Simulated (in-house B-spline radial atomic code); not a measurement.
# Ho⁹⁺: binding energies from hole states

How tightly is each shell of Ho⁹⁺ bound, and how much do the other electrons relax when one leaves?

The numbers are computed with in-house B-spline radial atomic code version 1 (Dirac-Hartree-Fock, average of configuration, Fermi nucleus, basis-set limit), except any that are marked as measured or tabulated.

### Step 1. The system

- element: holmium (Z = 67)
- charge: +9
- electrons: 58
- configuration: [Kr] 4d10 4f9 5s2 5p1
- Hamiltonian: Dirac-Coulomb
- nucleus: Fermi, rms radius 5.202 fm

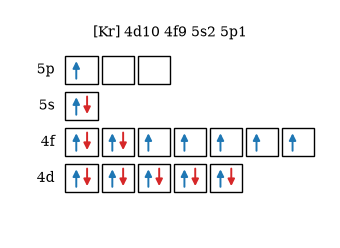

Outer shells as boxes.

The boxes draw the filling by Hund's rule, which heavy ions in jj coupling don't follow; these runs average over all states of the configuration.

The run's settings:

```ini
Z = 67
electrons = 58.0
configuration = [Kr] 4d10 4f9 5s2 5p1
hamiltonian = dirac
method = hf
spin_polarised = False
nucleus = fermi
rms_radius = 5.2022
mass_number = 165
atomic_mass = 164.930329116
speed_of_light = 137.035999084
```

From the earlier run of the reference: total energy -12598.564116 hartree. Levels, eight at most:

```csv
orbital,occupation,energy (eV),<r> (bohr)
4p3/2,4,-478.33,0.5568
4d3/2,4,-337.55,0.5836
4d5/2,6,-329.82,0.5939
5s1/2,2,-187.56,1.165
5p1/2,0.333333,-164.17,1.244
4f5/2,3.85714,-162.27,0.6851
4f7/2,5.14286,-161.13,0.6915
5p3/2,0.666667,-156.61,1.300
```

### Step 2. The 4d3/2 hole

In configurations, a minus sign after the shell means j = l − 1/2 and a plus sign j = l + 1/2; the count of electrons follows.

Settings: those of step 1 with these lines changed.

```diff
@@ -1,4 +1,4 @@
 Z = 67
-electrons = 58.0
-configuration = [Kr] 4d10 4f9 5s2 5p1
+electrons = 57.0
+configuration = 1s2 2s2 2p6 3s2 3p6 3d10 4s2 4p6 4d-3 4d+6 4f9 5s2 5p1
 hamiltonian = dirac
```

Main fields of the result record, rounded:

```text
{
  "status": "converged",
  "iterations": 10,
  "energy [hartree]": {"total": -12586.3486652, "kinetic": 13847.0295665, "nuclear": -30709.7882315, "coulomb": 4532.57152677, "exact_exchange": -256.161527026},
  "breit [hartree]": {"gaunt": 13.55861, "retardation": -1.428767, "frequency_dependence": -0.1996285},
  "qed [hartree]": {"self_energy": 9.62444, "uehling": -1.625106, "wichmann_kroll": 0.05527825},
  "recoil [hartree]": 0.02668786,
  "total_with_corrections [hartree]": -12566.3371526,
  "orbitals [hartree, bohr; first row names the columns]": [
    ["name", "occ", "eps", "<r>"],
    ["1s1/2", 2.0, -2063.2538, 0.020736],
    ["2s1/2", 2.0, -355.4713, 0.08745],
    ["2p1/2", 2.0, -337.85264, 0.072976],
    ["2p3/2", 4.0, -306.30285, 0.080102],
    ["3s1/2", 2.0, -86.683336, 0.22859],
    ["3p1/2", 2.0, -78.97969, 0.21868],
    ["3p3/2", 4.0, -72.265923, 0.23198],
    ["3d3/2", 4.0, -59.245721, 0.20534],
    ["3d5/2", 6.0, -57.835379, 0.20919],
    ["4s1/2", 2.0, -23.377748, 0.5158],
    ["4p1/2", 2.0, -20.141357, 0.52616],
    ["4p3/2", 4.0, -18.713418, 0.55391],
    ["4d3/2", 3.0, -13.530059, 0.57804],
    ["4d5/2", 6.0, -13.258619, 0.58806],
    ["4f5/2", 3.8571, -6.9902977, 0.66289],
    ["4f7/2", 5.1429, -7.0257386, 0.66563],
    ["5s1/2", 2.0, -7.7171547, 1.1378],
    ["5p1/2", 0.33333, -6.8204818, 1.209],
    ["5p3/2", 0.66667, -6.5256379, 1.2609]
  ],
  "sum_r [bohr^k]": {"-1": 458.3709, "1": 23.64302, "2": 16.59895},
  "energy_minus_base [hartree]": 12.2154509,
  "energy_minus_base_with_corrections [hartree]": 12.2059725
}
```

Run time: 1.4 s. Hardware: 1 thread, shared host.

energy_minus_base is the energy less that of the reference run.

### Step 3. The 4d5/2 hole

Settings: those of step 2 with these lines changed.

```diff
@@ -2,3 +2,3 @@
 electrons = 57.0
-configuration = 1s2 2s2 2p6 3s2 3p6 3d10 4s2 4p6 4d-3 4d+6 4f9 5s2 5p1
+configuration = 1s2 2s2 2p6 3s2 3p6 3d10 4s2 4p6 4d-4 4d+5 4f9 5s2 5p1
 hamiltonian = dirac
```

From the record:

```text
{
  "status": "converged",
  "iterations": 10,
  "energy [hartree]": {"total": -12586.6244433, "kinetic": 13847.8608192, "nuclear": -30711.4977069, "coulomb": 4533.20672724, "exact_exchange": -256.194282869},
  "breit [hartree]": {"gaunt": 13.56466, "retardation": -1.428791, "frequency_dependence": -0.1994566},
  "qed [hartree]": {"self_energy": 9.623638, "uehling": -1.625096, "wichmann_kroll": 0.05527794},
  "recoil [hartree]": 0.02668724,
  "total_with_corrections [hartree]": -12566.6075259,
  "orbitals [hartree, bohr; first row names the columns]": [
    ["name", "occ", "eps", "<r>"],
    ["1s1/2", 2.0, -2063.2277, 0.020736],
    ["2s1/2", 2.0, -355.45054, 0.08745],
    ["2p1/2", 2.0, -337.86028, 0.072981],
    ["2p3/2", 4.0, -306.26468, 0.080101],
    ["3s1/2", 2.0, -86.669766, 0.22859],
    ["3p1/2", 2.0, -78.976084, 0.21871],
    ["3p3/2", 4.0, -72.247076, 0.23196],
    ["3d3/2", 4.0, -59.273464, 0.20505],
    ["3d5/2", 6.0, -57.794035, 0.20947],
    ["4s1/2", 2.0, -23.371284, 0.51584],
    ["4p1/2", 2.0, -20.264919, 0.52613],
    ["4p3/2", 4.0, -18.644365, 0.55414],
    ["4d3/2", 4.0, -13.541766, 0.57827],
    ["4d5/2", 5.0, -13.242511, 0.58808],
    ["4f5/2", 3.8571, -7.0618134, 0.66048],
    ["4f7/2", 5.1429, -6.9639614, 0.66814],
    ["5s1/2", 2.0, -7.7160584, 1.138],
    ["5p1/2", 0.33333, -6.827331, 1.2079],
    ["5p3/2", 0.66667, -6.5214473, 1.2617]
  ],
  "sum_r [bohr^k]": {"-1": 458.3964, "1": 23.63958, "2": 16.59633},
  "energy_minus_base [hartree]": 11.9396728,
  "energy_minus_base_with_corrections [hartree]": 11.9355993
}
```

It took 1.4 s on 1 thread, shared host.

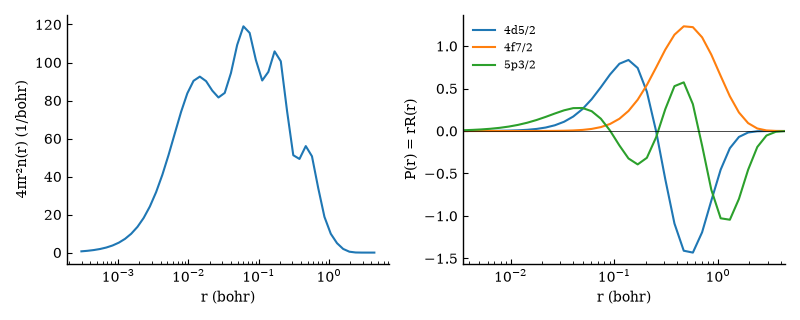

Radial density (left) and the radial functions of 4d5/2, 4f7/2, 5p3/2 (right).

Clear maxima of the radial density (full grid of the record): 0.015, 0.060, 0.17, 0.47 bohr.

### Step 4. The 4f hole

Settings: those of step 3 with these lines changed.

```diff
@@ -2,3 +2,3 @@
 electrons = 57.0
-configuration = 1s2 2s2 2p6 3s2 3p6 3d10 4s2 4p6 4d-4 4d+5 4f9 5s2 5p1
+configuration = 1s2 2s2 2p6 3s2 3p6 3d10 4s2 4p6 4d10 4f8 5s2 5p1
 hamiltonian = dirac
```

From the record:

```text
{
  "status": "converged",
  "iterations": 10,
  "energy [hartree]": {"total": -12592.7654444, "kinetic": 13853.9407466, "nuclear": -30728.963957, "coulomb": 4539.710824, "exact_exchange": -257.453058031},
  "breit [hartree]": {"gaunt": 13.57491, "retardation": -1.430703, "frequency_dependence": -0.1994996},
  "qed [hartree]": {"self_energy": 9.623479, "uehling": -1.625001, "wichmann_kroll": 0.05527471},
  "recoil [hartree]": 0.02668709,
  "total_with_corrections [hartree]": -12572.7403013,
  "orbitals [hartree, bohr; first row names the columns]": [
    ["name", "occ", "eps", "<r>"],
    ["1s1/2", 2.0, -2062.9609, 0.020736],
    ["2s1/2", 2.0, -355.22379, 0.08746],
    ["2p1/2", 2.0, -337.61058, 0.072989],
    ["2p3/2", 4.0, -306.04, 0.080113],
    ["3s1/2", 2.0, -86.5704, 0.22867],
    ["3p1/2", 2.0, -78.86475, 0.21879],
    ["3p3/2", 4.0, -72.14849, 0.23207],
    ["3d3/2", 4.0, -59.140745, 0.20516],
    ["3d5/2", 6.0, -57.691601, 0.2093],
    ["4s1/2", 2.0, -23.348248, 0.51613],
    ["4p1/2", 2.0, -20.203608, 0.52649],
    ["4p3/2", 4.0, -18.66137, 0.55439],
    ["4d3/2", 4.0, -13.461746, 0.57911],
    ["4d5/2", 6.0, -13.174162, 0.5891],
    ["4f5/2", 3.4286, -7.015669, 0.6629],
    ["4f7/2", 4.5714, -6.9715589, 0.66864],
    ["5s1/2", 2.0, -7.7019192, 1.1395],
    ["5p1/2", 0.33333, -6.8115736, 1.2102],
    ["5p3/2", 0.66667, -6.5115482, 1.2633]
  ],
  "sum_r [bohr^k]": {"-1": 458.6571, "1": 23.59034, "2": 16.50914},
  "energy_minus_base [hartree]": 5.79867163,
  "energy_minus_base_with_corrections [hartree]": 5.80282389
}
```

It took 1.3 s on 1 thread, shared host.

### Step 5. The 5s hole

Settings: those of step 4 with these lines changed.

```diff
@@ -2,3 +2,3 @@
 electrons = 57.0
-configuration = 1s2 2s2 2p6 3s2 3p6 3d10 4s2 4p6 4d10 4f8 5s2 5p1
+configuration = 1s2 2s2 2p6 3s2 3p6 3d10 4s2 4p6 4d10 4f9 5s1 5p1
 hamiltonian = dirac
```

From the record:

```text
{
  "status": "converged",
  "iterations": 10,
  "energy [hartree]": {"total": -12591.6917954, "kinetic": 13851.5052121, "nuclear": -30740.8787976, "coulomb": 4555.49539613, "exact_exchange": -257.813606033},
  "breit [hartree]": {"gaunt": 13.56576, "retardation": -1.429648, "frequency_dependence": -0.1995284},
  "qed [hartree]": {"self_energy": 9.616708, "uehling": -1.623954, "wichmann_kroll": 0.05523984},
  "recoil [hartree]": 0.02666068,
  "total_with_corrections [hartree]": -12571.6805607,
  "orbitals [hartree, bohr; first row names the columns]": [
    ["name", "occ", "eps", "<r>"],
    ["1s1/2", 2.0, -2062.7341, 0.020736],
    ["2s1/2", 2.0, -354.93848, 0.087457],
    ["2p1/2", 2.0, -337.34058, 0.072983],
    ["2p3/2", 4.0, -305.76476, 0.080107],
    ["3s1/2", 2.0, -86.223021, 0.22869],
    ["3p1/2", 2.0, -78.529151, 0.21878],
    ["3p3/2", 4.0, -71.810987, 0.23206],
    ["3d3/2", 4.0, -58.814362, 0.20515],
    ["3d5/2", 6.0, -57.363961, 0.20929],
    ["4s1/2", 2.0, -23.040828, 0.51822],
    ["4p1/2", 2.0, -19.921187, 0.52807],
    ["4p3/2", 4.0, -18.390033, 0.55617],
    ["4d3/2", 4.0, -13.217721, 0.58233],
    ["4d5/2", 6.0, -12.93316, 0.5925],
    ["4f5/2", 3.8571, -6.7667043, 0.67664],
    ["4f7/2", 5.1429, -6.7239233, 0.68275],
    ["5s1/2", 1.0, -7.630823, 1.1481],
    ["5p1/2", 0.33333, -6.6624386, 1.2253],
    ["5p3/2", 0.66667, -6.3737594, 1.28]
  ],
  "sum_r [bohr^k]": {"-1": 458.8349, "1": 23.31499, "2": 15.95238},
  "energy_minus_base [hartree]": 6.87232068,
  "energy_minus_base_with_corrections [hartree]": 6.86256442
}
```

Run time: 1.4 s. Hardware: 1 thread, shared host.

### Step 6. The 5p hole

Settings: those of step 5 with these lines changed.

```diff
@@ -2,3 +2,3 @@
 electrons = 57.0
-configuration = 1s2 2s2 2p6 3s2 3p6 3d10 4s2 4p6 4d10 4f9 5s1 5p1
+configuration = 1s2 2s2 2p6 3s2 3p6 3d10 4s2 4p6 4d10 4f9 5s2
 hamiltonian = dirac
```

From the record:

```text
{
  "status": "converged",
  "iterations": 10,
  "energy [hartree]": {"total": -12592.7301953, "kinetic": 13853.2217462, "nuclear": -30746.4285657, "coulomb": 4559.02981854, "exact_exchange": -258.553194271},
  "breit [hartree]": {"gaunt": 13.56465, "retardation": -1.429103, "frequency_dependence": -0.1992383},
  "qed [hartree]": {"self_energy": 9.62227, "uehling": -1.624898, "wichmann_kroll": 0.05527098},
  "recoil [hartree]": 0.02667146,
  "total_with_corrections [hartree]": -12572.7145744,
  "orbitals [hartree, bohr; first row names the columns]": [
    ["name", "occ", "eps", "<r>"],
    ["1s1/2", 2.0, -2062.6857, 0.020736],
    ["2s1/2", 2.0, -354.89476, 0.087455],
    ["2p1/2", 2.0, -337.29082, 0.072984],
    ["2p3/2", 4.0, -305.715, 0.080107],
    ["3s1/2", 2.0, -86.181294, 0.22866],
    ["3p1/2", 2.0, -78.478385, 0.21878],
    ["3p3/2", 4.0, -71.760266, 0.23207],
    ["3d3/2", 4.0, -58.7642, 0.20515],
    ["3d5/2", 6.0, -57.313765, 0.20929],
    ["4s1/2", 2.0, -23.00526, 0.51755],
    ["4p1/2", 2.0, -19.86833, 0.52832],
    ["4p3/2", 4.0, -18.337896, 0.55656],
    ["4d3/2", 4.0, -13.16776, 0.58258],
    ["4d5/2", 6.0, -12.883666, 0.59284],
    ["4f5/2", 3.8571, -6.7187199, 0.67798],
    ["4f7/2", 5.1429, -6.6764102, 0.68419],
    ["5s1/2", 2.0, -7.5142353, 1.1511]
  ],
  "sum_r [bohr^k]": {"-1": 458.9177, "1": 23.22351, "2": 15.68999},
  "energy_minus_base [hartree]": 5.83392078,
  "energy_minus_base_with_corrections [hartree]": 5.82855071
}
```

Wall time 1.3 s (1 thread, shared host).

### Step 7. Binding energies

| hole | ΔSCF (eV) | with Breit, QED, recoil (eV) | −ε of the parent (eV) | −ε less ΔSCF (eV) |
| --- | --- | --- | --- | --- |
| 4d3/2 | 332.40 | 332.14 | 337.55 | 5.15 |
| 4d5/2 | 324.90 | 324.78 | 329.82 | 4.93 |
| 4f | 157.79 | 157.90 | - | - |
| 5s | 187.01 | 186.74 | 187.56 | 0.56 |
| 5p | 158.75 | 158.60 | - | - |

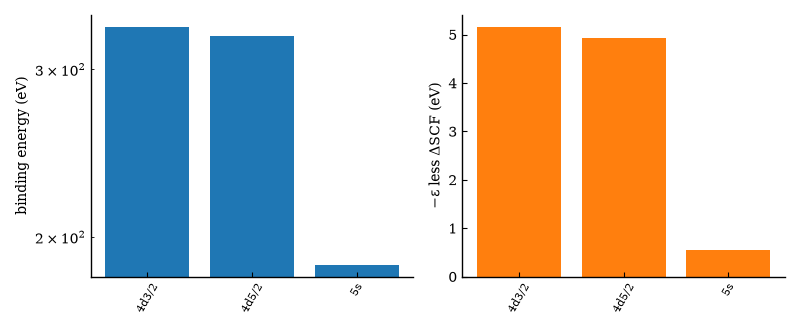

Binding energies (left) and their distance from the parent's orbital energies (right).

Every ΔSCF value lies below −ε, since the other electrons relax into the hole: by 5.1 eV for 4d3/2 and 0.56 eV for 5s. A dash stands where an open shell is averaged over j, so that no single parent level belongs to the hole. Values are for the free ion, measured from the vacuum level.
